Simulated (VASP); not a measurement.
# Structure of SrHfO₃

SrHfO₃ (space group Pm3̄m, No. 221), with a = 4.105 Å. The picture shows the structure after relaxing cell and atoms with r²SCAN in VASP.

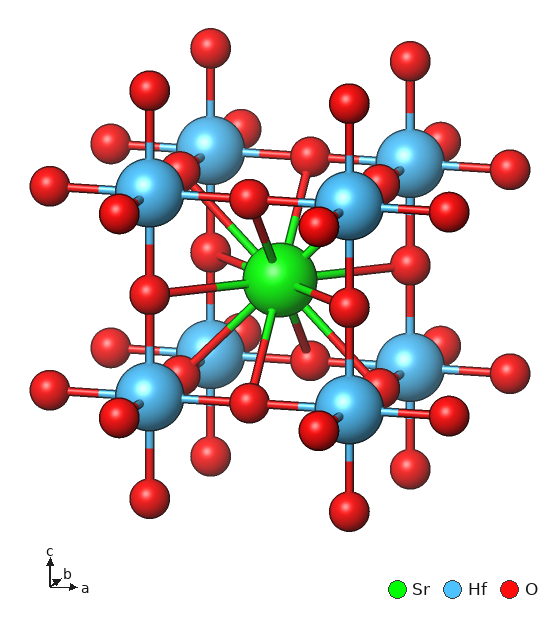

Atoms beyond the cell are drawn where they complete the neighbours of those inside.

## Exercises

1. How many O atoms surround each Sr, and how are they arranged?
2. By how many O atoms is Hf surrounded, and in which shape?

## Answers

1. Twelve O, at the corners of a regular cuboctahedron, 2.90 Å away.
2. Six O, at the corners of a regular octahedron, 2.05 Å away.

The run (VASP, cell relaxation, r2SCAN, SrHfO3, 5 atoms, k-mesh 6×6×6, cutoff 560 eV) took 2.1 min on 8 MPI ranks of Intel Xeon 6975P-C (Granite Rapids), shared host.
